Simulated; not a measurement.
# The (001) face of hcp Hf (6-atom slab): surface electronic structure, part 3 of 3

Wanted: the bands by layer, the work function or ionisation potential, and valence spectra of the (001) face of hcp Hf (6-atom slab). Spin–orbit coupling is left out of the bands unless a step names it.

DFT, PBEsol, plane-wave PAW, scalar-relativistic; PAW set soft_1.

So far, work function, upper face (eV): step 3 (relaxation) 4.41; step 4 (layer-resolved bands, DOS and potential) 4.41.

## Step 5: Z+1 stand-in on atom 1

System of this step: Hf23Ta. The cell holds 24 atoms: 1 Ta and 23 Hf. Cell: a = 6.393 Å, b = 6.393 Å, c = 26.645 Å, α = 90.0°, β = 90.0°, γ = 120.0°. It derives from Hf. Regions: L1, 4 atoms (1 Ta and 3 Hf); L2, 4 atoms (4 Hf); L3, 4 atoms (4 Hf); mid, 4 atoms (4 Hf); rest, 8 atoms (8 Hf). Vacuum lies along c.

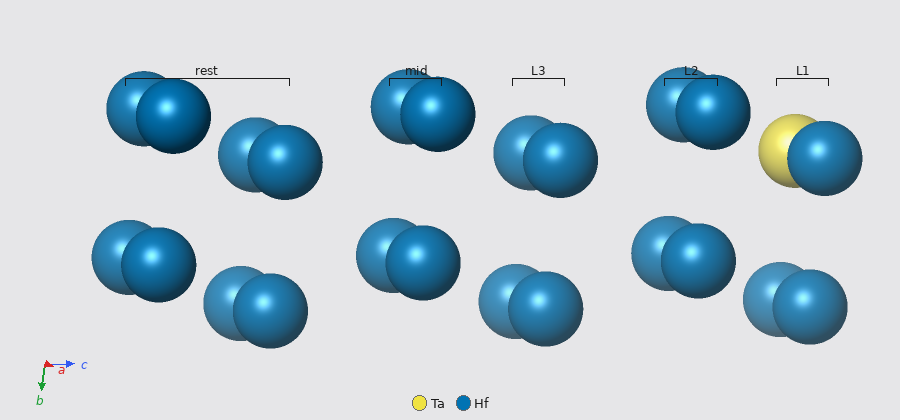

The cell of this step (tantalum yellow, hafnium blue).

An atom with a screened core hole acts much like the next element, so total energies with that element on different sites give core-level shifts. The cell is repeated 2×2×1 to part the stand-in from its images.

Contents of input.yaml:

```yaml
crystal:
  lattice:
    - [6.3934, 0.0, 0.0]
    - [-3.1967, 5.5368468166, 0.0]
    - [0.0, 0.0, 26.6445]
  atoms:
    - { symbol: Ta, position: [0.1666666667, 0.3333333333, 0.7301522908] }
    - { symbol: Hf, position: [0.1666666667, 0.8333333333, 0.7301522908] }
    - { symbol: Hf, position: [0.6666666667, 0.3333333333, 0.7301522908] }
    - { symbol: Hf, position: [0.6666666667, 0.8333333333, 0.7301522908] }
    - { symbol: Hf, position: [0.3333333333, 0.1666666667, 0.6427690942] }
    - { symbol: Hf, position: [0.3333333333, 0.6666666667, 0.6427690942] }
    - { symbol: Hf, position: [0.8333333333, 0.1666666667, 0.6427690942] }
    - { symbol: Hf, position: [0.8333333333, 0.6666666667, 0.6427690942] }
    - { symbol: Hf, position: [0.1666666667, 0.3333333333, 0.547456323] }
    - { symbol: Hf, position: [0.1666666667, 0.8333333333, 0.547456323] }
    - { symbol: Hf, position: [0.6666666667, 0.3333333333, 0.547456323] }
    - { symbol: Hf, position: [0.6666666667, 0.8333333333, 0.547456323] }
    - { symbol: Hf, position: [0.3333333333, 0.1666666667, 0.452543677] }
    - { symbol: Hf, position: [0.3333333333, 0.6666666667, 0.452543677] }
    - { symbol: Hf, position: [0.8333333333, 0.1666666667, 0.452543677] }
    - { symbol: Hf, position: [0.8333333333, 0.6666666667, 0.452543677] }
    - { symbol: Hf, position: [0.1666666667, 0.3333333333, 0.3572309058] }
    - { symbol: Hf, position: [0.1666666667, 0.8333333333, 0.3572309058] }
    - { symbol: Hf, position: [0.6666666667, 0.3333333333, 0.3572309058] }
    - { symbol: Hf, position: [0.6666666667, 0.8333333333, 0.3572309058] }
    - { symbol: Hf, position: [0.3333333333, 0.1666666667, 0.2698477092] }
    - { symbol: Hf, position: [0.3333333333, 0.6666666667, 0.2698477092] }
    - { symbol: Hf, position: [0.8333333333, 0.1666666667, 0.2698477092] }
    - { symbol: Hf, position: [0.8333333333, 0.6666666667, 0.2698477092] }
kpoints:
  mp_grid: { grid: [6, 6, 1] }
scf:
  occupations: { method: fermi_dirac, width: 0.05 }
  n_extra_bands: 10
hamiltonian:
  xc: pbesol
  pseudopotentials: { kind: paw, paw: { folder: soft_1 }, xc_functional: pbe }
output:
  forces: true
  write_potential: true
  volumetric_format: []
efield:
  axis: 3
  dipole_correction: true
```

Launch:

```console
> dft run input.yaml --threads 4 --pin off --max-ram 14336MiB --backend cpu --events-out ev --progress --plain --runs-dir out
```

Numbers of over 12 decimals in the logs are rounded to 6 here.

Output:

```text
[...]
Crystal: 24 atoms, lattice volume = 943.196 Å³
Basis set: ecut = 420 eV, 18497 PW (Γ), exchange–correlation on 90×90×360 points (8 copies of the dense FFT grid, shifted against one another)
Bands: 316, of which v1, the nominal top of the filled ones, is band 306 counted from 1 (305 counted from 0)
Symmetry: 6 space group operations
[...]
k-points: 7 of 36 (time reversal used)
[...]
SCF iter   1: F=—  HF=-368582.313074 eV  |F-HF|=—  |Δ(HF+E_count)|=         —  Δρ=3.67e-2  dr2=2.22e2  ethr=3.10e-3  p=-0.000 e·Å  D=-1.55e-7 V/Å  ΔV_dip=0.00 eV  dr2_dipole=9.64e-1  V_vac-E_F(+/−)=6.95/6.95 eV  ⟨swp⟩=6.0  Hψ=7335  notcnv=0
efield: sawtooth ramp at fractional position 0.9500 (placed from the atoms, in the widest stretch of the axis that holds none; the zero of the levels goes with the place), width 0.1000; the density the first Hamiltonian is built on has a dipole p = -0.000 e·Å; the dipole correction subtracts the counter field D = -1.55e-7 V/Å, which shifts the + side's vacuum level by +0.00 eV against the − side's; the planar-averaged density in the ramp window peaks in size at 1.4e-5 e/Å³
[...]
SCF iter   2: F=—  HF=-368575.706574 eV  |F-HF|=—  |Δ(HF+E_count)|=    6.61e0  Δρ=2.87e-2  dr2=1.11e2  ethr=3.10e-3  p=-0.080 e·Å  D=-1.54e-2 V/Å  ΔV_dip=0.41 eV  dr2_dipole=1.74e0  V_vac-E_F(+/−)=3.58/3.16 eV  ⟨swp⟩=3.0  Hψ=5000  notcnv=0
[...]
SCF iter  12: F=-368570.601557 eV  HF=-368570.601557 eV  |F-HF|=8.78e-8  |Δ(HF+E_count)|=   2.17e-7  Δρ=1.46e-6  dr2=9.79e-8  ethr=1.00e-12  p=-0.008 e·Å  D=-1.61e-3 V/Å  ΔV_dip=0.04 eV  dr2_dipole=2.23e-8  V_vac-E_F(+/−)=4.46/4.41 eV  ⟨swp⟩=23.9  Hψ=67538  notcnv=2
[...]
WARN: efield: at this solve's end the planar-averaged density reaches 2.35e-5 e/Å³ inside the ramp window [0.9125, 0.0875] (bound 1e-5 e/Å³); the window's nearer edge stands 4.86 Å from this solve's nearest atom along the axis. Its work functions, free energy, forces, stress, dipole, levels and responses can be off, and this figure does not tell by how much. A short vacuum, a low `basis.ecutwfc` or `basis.ecutrho_ratio` and negative occupations (`scf.occupations.method`) can put density there. See the manual's quickstart, § The vacuum guard
SCF 1 converged in 12 iterations: F = -368570.601557 eV  dr2 = 9.79e-8
[...]
SCF converged after 12 iterations
Free energy (F): -368570.601557 eV
[...]
Internal energy: -368570.393058 eV  (E = F + TS)
E sigma→0 (E₀):  -368570.497307 eV
Entropy (-TS):   -0.208499 eV (-8.687 meV/atom)
Fermi energy:    8.327678 eV
Dipole field:    D = -0.001516 V/Å  (p = -0.007904 e·Å, saw-weighted, corrected)
Work function:   Φ+ = 4.4548 eV   Φ− = 4.4143 eV
Levels:          The Fermi level and band energies are counted from a zero that moves with the ramp; work functions are not
Vacuum region:   at the solve's end the planar-averaged density reaches 2.35e-5 e/Å³ inside the ramp window [0.9125, 0.0875] (bound 1e-5 e/Å³)
[...]
--- Forces (eV/Å), atoms counted from 1 ---
  atom   1  Ta    -0.00000000    -0.00000000    -1.33016338
  atom   2  Hf    -0.03428691    -0.01979556     0.17478365
  atom   3  Hf    -0.00000000     0.03959111     0.17478365
  atom   4  Hf     0.03428691    -0.01979556     0.17478365
  atom   5  Hf    -0.31614253     0.18252497     0.29366827
  atom   6  Hf     0.00000000    -0.36504995     0.29366827
  atom   7  Hf     0.31614253     0.18252497     0.29366827
  atom   8  Hf     0.00000000     0.00000000    -0.12253118
  atom   9  Hf    -0.00000000    -0.00000000    -0.31363714
  atom  10  Hf     0.00416268     0.00240333    -0.27698054
  atom  11  Hf    -0.00000000    -0.00480665    -0.27698054
  atom  12  Hf    -0.00416268     0.00240333    -0.27698054
  atom  13  Hf    -0.00708627     0.00409126     0.29968735
  atom  14  Hf     0.00000000    -0.00818252     0.29968735
  atom  15  Hf     0.00708627     0.00409126     0.29968735
  atom  16  Hf     0.00000000     0.00000000     0.31178903
  atom  17  Hf    -0.00000000    -0.00000000     0.01334840
  atom  18  Hf     0.00053390     0.00030825    -0.00410515
  atom  19  Hf     0.00000000    -0.00061650    -0.00410515
  atom  20  Hf    -0.00053390     0.00030825    -0.00410515
  atom  21  Hf    -0.00153649     0.00088709    -0.00555813
  atom  22  Hf     0.00000000    -0.00177419    -0.00555813
  atom  23  Hf     0.00153649     0.00088709    -0.00555813
  atom  24  Hf     0.00000000     0.00000000    -0.00355722
  max |Σ_I F_I| component: 2.65e-4 eV/Å
--- Band table (eV; the first three rows and the last of 7) ---
  k-point 0: bands = [... 302 lower, 8.7602, 8.7602, 8.7744, 8.7800, 9.1344, 9.1344, 9.1504, 9.1504, ... 6 higher]
  k-point 1: bands = [... 302 lower, 8.6151, 8.6244, 8.6288, 8.6503, 8.7906, 8.9600, 8.9907, 9.0372, ... 6 higher]
  k-point 2: bands = [... 302 lower, 8.1823, 8.1990, 8.2204, 8.2888, 8.4113, 8.5162, 8.5452, 8.5661, ... 6 higher]
  k-point 6: bands = [... 302 lower, 7.6823, 7.7969, 7.9183, 7.9199, 7.9715, 8.2046, 8.2651, 8.4084, ... 6 higher]
```

Wall time 7.7 min (4 threads of Intel Xeon at 2.70GHz, shared host); peak memory 6.2 GiB; 19 min of CPU time.

Numbers from this step:

| Property | Result |
| --- | --- |
| free energy | -368570.6016 eV |
| energy at zero smearing | -368570.4973 eV |
| smearing term TS | 0.2085 eV |
| Fermi energy | 8.328 eV |
| symmetry operations | 6 |

## Step 6: Z+1 stand-in on atom 5

System of this step: Hf23Ta. The cell holds 24 atoms: 23 Hf and 1 Ta. Cell: a = 6.393 Å, b = 6.393 Å, c = 26.645 Å, α = 90.0°, β = 90.0°, γ = 120.0°. It derives from Hf. Regions: L1, 4 atoms (4 Hf); L2, 4 atoms (1 Ta and 3 Hf); L3, 4 atoms (4 Hf); mid, 4 atoms (4 Hf); rest, 8 atoms (8 Hf). Vacuum lies along c.

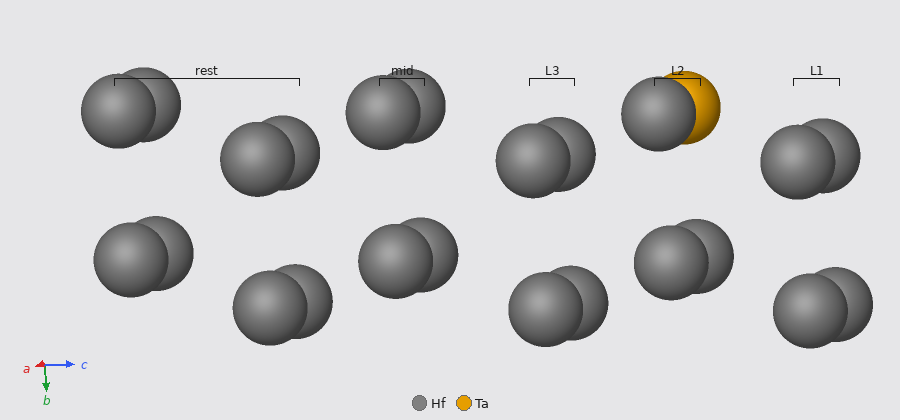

The cell of this step (hafnium grey, tantalum orange).

The same swap on atom 5.

input.yaml, as its differences from that of step 5:

```diff
@@ -6,3 +6,3 @@
   atoms:
-    - { symbol: Ta, position: [0.1666666667, 0.3333333333, 0.7301522908] }
+    - { symbol: Hf, position: [0.1666666667, 0.3333333333, 0.7301522908] }
     - { symbol: Hf, position: [0.1666666667, 0.8333333333, 0.7301522908] }
@@ -10,3 +10,3 @@
     - { symbol: Hf, position: [0.6666666667, 0.8333333333, 0.7301522908] }
-    - { symbol: Hf, position: [0.3333333333, 0.1666666667, 0.6427690942] }
+    - { symbol: Ta, position: [0.3333333333, 0.1666666667, 0.6427690942] }
     - { symbol: Hf, position: [0.3333333333, 0.6666666667, 0.6427690942] }
```

Output:

```text
[...]
Crystal: 24 atoms, lattice volume = 943.196 Å³
Basis set: ecut = 420 eV, 18497 PW (Γ), exchange–correlation on 90×90×360 points (8 copies of the dense FFT grid, shifted against one another)
Bands: 316, of which v1, the nominal top of the filled ones, is band 306 counted from 1 (305 counted from 0)
Symmetry: 6 space group operations
[...]
k-point 0: bands = [... 302 lower, 8.7969, 8.8029, 8.8029, 8.8046, 9.0745, 9.0745, 9.1266, 9.1266, ... 6 higher]
  k-point 1: bands = [... 302 lower, 8.6514, 8.6535, 8.6595, 8.6681, 8.8105, 8.9047, 8.9987, 9.0112, ... 6 higher]
  k-point 2: bands = [... 302 lower, 8.2119, 8.2239, 8.2617, 8.3183, 8.4170, 8.5352, 8.5756, 8.5966, ... 6 higher]
  k-point 6: bands = [... 302 lower, 7.8030, 7.8036, 7.9728, 7.9782, 7.9855, 8.2612, 8.2666, 8.4574, ... 6 higher]
[key lines of the parts left out:]
SCF converged after 13 iterations
Free energy (F): -368570.908382 eV
Fermi energy:    8.359941 eV
Dipole field:    D = 0.002295 V/Å  (p = 0.011965 e·Å, saw-weighted, corrected)
Work function:   Φ+ = 4.3530 eV   Φ− = 4.4141 eV
```

Run time: 4.4 min. Hardware: 4 threads; peak memory 6.2 GiB; 14 min of CPU time.

This step gave:

```yaml
free_energy: -368570.9084 eV
energy_at_zero_smearing: -368570.8031 eV
smearing_term_ts: 0.2106 eV
fermi_energy: 8.360 eV
```

## Step 7: Z+1 stand-in on atom 9

System of this step: Hf23Ta. The cell holds 24 atoms: 23 Hf and 1 Ta. Its edges and angles: a = 6.393 Å, b = 6.393 Å, c = 26.645 Å, α = 90.0°, β = 90.0°, γ = 120.0°. It derives from Hf. Regions: L1, 4 atoms (4 Hf); L2, 4 atoms (4 Hf); L3, 4 atoms (1 Ta and 3 Hf); mid, 4 atoms (4 Hf); rest, 8 atoms (8 Hf). Vacuum lies along c.

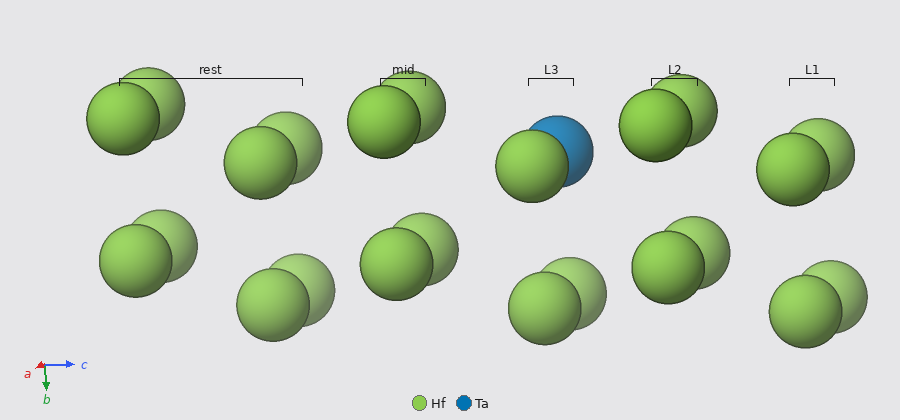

The cell of this step (hafnium green, tantalum blue).

The same swap on atom 9.

input.yaml, as its differences from that of step 6:

```diff
@@ -10,3 +10,3 @@
     - { symbol: Hf, position: [0.6666666667, 0.8333333333, 0.7301522908] }
-    - { symbol: Ta, position: [0.3333333333, 0.1666666667, 0.6427690942] }
+    - { symbol: Hf, position: [0.3333333333, 0.1666666667, 0.6427690942] }
     - { symbol: Hf, position: [0.3333333333, 0.6666666667, 0.6427690942] }
@@ -14,3 +14,3 @@
     - { symbol: Hf, position: [0.8333333333, 0.6666666667, 0.6427690942] }
-    - { symbol: Hf, position: [0.1666666667, 0.3333333333, 0.547456323] }
+    - { symbol: Ta, position: [0.1666666667, 0.3333333333, 0.547456323] }
     - { symbol: Hf, position: [0.1666666667, 0.8333333333, 0.547456323] }
```

Output:

```text
[...]
Crystal: 24 atoms, lattice volume = 943.196 Å³
Basis set: ecut = 420 eV, 18497 PW (Γ), exchange–correlation on 90×90×360 points (8 copies of the dense FFT grid, shifted against one another)
Bands: 316, of which v1, the nominal top of the filled ones, is band 306 counted from 1 (305 counted from 0)
Symmetry: 6 space group operations
[...]
k-point 0: bands = [... 302 lower, 8.7667, 8.7982, 8.7982, 8.8072, 9.0743, 9.0743, 9.1760, 9.1760, ... 6 higher]
  k-point 1: bands = [... 302 lower, 8.6158, 8.6434, 8.6468, 8.6519, 8.8191, 8.9075, 8.9394, 8.9651, ... 6 higher]
  k-point 2: bands = [... 302 lower, 8.1906, 8.2167, 8.2732, 8.3051, 8.3731, 8.4797, 8.5608, 8.5725, ... 6 higher]
  k-point 6: bands = [... 302 lower, 7.8049, 7.8101, 7.9459, 7.9722, 7.9829, 8.2060, 8.2729, 8.4252, ... 6 higher]
[key lines of the parts left out:]
SCF converged after 13 iterations
Free energy (F): -368570.738588 eV
Fermi energy:    8.346498 eV
Dipole field:    D = 0.000031 V/Å  (p = 0.000162 e·Å, saw-weighted, corrected)
Work function:   Φ+ = 4.4028 eV   Φ− = 4.4036 eV
```

Wall time 3.8 min (4 threads); peak memory 6.2 GiB.

Numbers from this step:

```
free energy             : -368570.7386 eV
energy at zero smearing : -368570.6235 eV
smearing term TS        : 0.2302 eV
Fermi energy            : 8.346 eV
```

## Step 8: Z+1 stand-in on atom 13

System of this step: Hf23Ta. The cell holds 24 atoms: 23 Hf and 1 Ta. Cell: a = 6.393 Å, b = 6.393 Å, c = 26.645 Å, α = 90.0°, β = 90.0°, γ = 120.0°. It derives from Hf. Regions: L1, 4 atoms (4 Hf); L2, 4 atoms (4 Hf); L3, 4 atoms (4 Hf); mid, 4 atoms (1 Ta and 3 Hf); rest, 8 atoms (8 Hf). Vacuum lies along c.

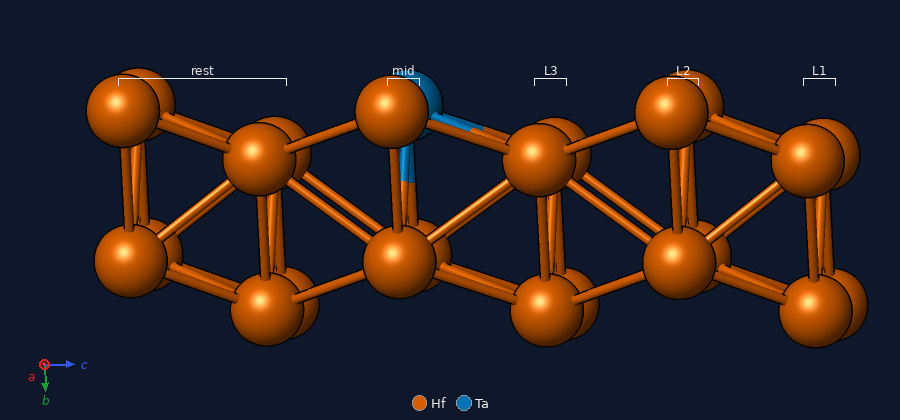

The cell of this step (hafnium orange, tantalum blue).

The same swap on atom 13.

input.yaml, as its differences from that of step 7:

```diff
@@ -14,3 +14,3 @@
     - { symbol: Hf, position: [0.8333333333, 0.6666666667, 0.6427690942] }
-    - { symbol: Ta, position: [0.1666666667, 0.3333333333, 0.547456323] }
+    - { symbol: Hf, position: [0.1666666667, 0.3333333333, 0.547456323] }
     - { symbol: Hf, position: [0.1666666667, 0.8333333333, 0.547456323] }
@@ -18,3 +18,3 @@
     - { symbol: Hf, position: [0.6666666667, 0.8333333333, 0.547456323] }
-    - { symbol: Hf, position: [0.3333333333, 0.1666666667, 0.452543677] }
+    - { symbol: Ta, position: [0.3333333333, 0.1666666667, 0.452543677] }
     - { symbol: Hf, position: [0.3333333333, 0.6666666667, 0.452543677] }
```

Output:

```text
[...]
Crystal: 24 atoms, lattice volume = 943.196 Å³
Basis set: ecut = 420 eV, 18497 PW (Γ), exchange–correlation on 90×90×360 points (8 copies of the dense FFT grid, shifted against one another)
Bands: 316, of which v1, the nominal top of the filled ones, is band 306 counted from 1 (305 counted from 0)
Symmetry: 6 space group operations
[...]
k-point 0: bands = [... 302 lower, 8.7667, 8.7982, 8.7982, 8.8072, 9.0743, 9.0743, 9.1760, 9.1760, ... 6 higher]
  k-point 1: bands = [... 302 lower, 8.6158, 8.6434, 8.6468, 8.6519, 8.8191, 8.9075, 8.9394, 8.9651, ... 6 higher]
  k-point 2: bands = [... 302 lower, 8.1906, 8.2167, 8.2732, 8.3051, 8.3731, 8.4797, 8.5608, 8.5725, ... 6 higher]
  k-point 6: bands = [... 302 lower, 7.8049, 7.8101, 7.9459, 7.9722, 7.9829, 8.2060, 8.2729, 8.4252, ... 6 higher]
[key lines of the parts left out:]
SCF converged after 13 iterations
Free energy (F): -368570.738588 eV
Fermi energy:    8.346497 eV
Dipole field:    D = -0.000032 V/Å  (p = -0.000167 e·Å, saw-weighted, corrected)
Work function:   Φ+ = 4.4037 eV   Φ− = 4.4028 eV
```

The job ended after 5 min (4 threads; peak memory 6.2 GiB; 16 min of CPU time).

## Step 9: Shifts from the Z+1 runs

An atom with a screened core hole acts like the next element, so the difference of two such total energies is the shift between the two sites; positive is more bound. Shifts count from the last listed atom of each element.

```csv
atom,region,replaced by,shell meant,free energy (eV),shift (eV)
Hf1,layer 1,Ta,4f,-368570.602,+0.14
Hf5,layer 2,Ta,4f,-368570.908,-0.17
Hf9,layer 3,Ta,4f,-368570.739,-0.00
Hf13,middle,Ta,4f,-368570.739,+0.00
```

The stand-in's nearest image is 6.4 Å away. The method gives no absolute levels and the same shift for every shell of an atom. Sites with equal energies can be equivalent by symmetry.

## Step 10: Summary of results

| Quantity | Value |
| --- | --- |
| work function | 4.41 eV |
| states held at the top | 0.20 eV at K (49 % on each face); 0.21 eV at K (49 % on each face); -1.14 eV at K (49 % on each face) |
| Hf 5d centre of the filled part above −10 eV, from the plotted curve, layer 1 | -1.45 eV |
| Hf 5d centre of the filled part above −10 eV, from the plotted curve, layer 3 | -1.72 eV |
| Hf 5d centre of the filled part above −10 eV, from the plotted curve, middle | -1.72 eV |
| Hf core shifts among the listed atoms, from the last listed one | -0.17 to +0.14 eV |

**Reading.** The Fermi level of the (001) face of hcp Hf (6-atom slab) lies 4.41 eV below the vacuum. 3 levels of weight over 0.3 between −3.0 and 1.3 eV at the labelled points keep to the outer layers (over 36 % in the top region, under 6 % in the middle), as surface states do (in so thin a slab a quantum-well level with a node in the middle can look the same); of these the nearest to the zero is at 0.20 eV (K), an empty state that only inverse or two-photon photoemission would see. Core shifts by the Z+1 route: Hf -0.17 to +0.14 eV. Among the sites run, the most bound Hf 4f level is that of Hf1 (layer 1), bonded to 9 Hf; the least bound, 0.31 eV shallower, that of Hf5 (layer 2), bonded to 12 Hf. At 21.2 eV the valence spectrum has its highest listed peaks within 10.2 eV at 1.1 eV (Hf 5d) and 2.4 eV (Hf 5d). At 1486.7 eV the valence spectrum has its highest listed peak within 13 eV at 11.8 eV (Hf 4f). The shell named is the one with most of the intensity, cross sections included, not always the one with most states there. Semilocal functionals put filled localised shells such as Hf 4f too near the top of the filled states. The window's lower edge cuts through the Hf 5p line, so its counts, centres and shares of the area are artefacts of the cut. Small or evenly spaced maxima in the DOS and spectra can be ripples of the k-mesh or the slab's few quantum-well levels. Spin–orbit coupling is left out, which matters for the heavy atoms here. The slab's own atoms span 12.3 Å, so bulk bands appear as a few quantum-well levels, and states of the two faces can mix. The program warns of density or levels in the vacuum in some of these runs, so vacuum levels and energy differences can be a little off.

[Logs are printed without paths, hosts, clocks, repeated set-up lines and the standing remarks that a program may print on its own settings, such as how far it seeks lower states.]

[Hosts, paths, dates, database ids (printed as entryN), source tags and the programs' standing remarks are cut or masked in the printed files.]

[Maps of the electrostatic potential energy from the program leave out the sawtooth potential of an applied field or a dipole correction, so their vacuum need not be flat; work functions include it.]
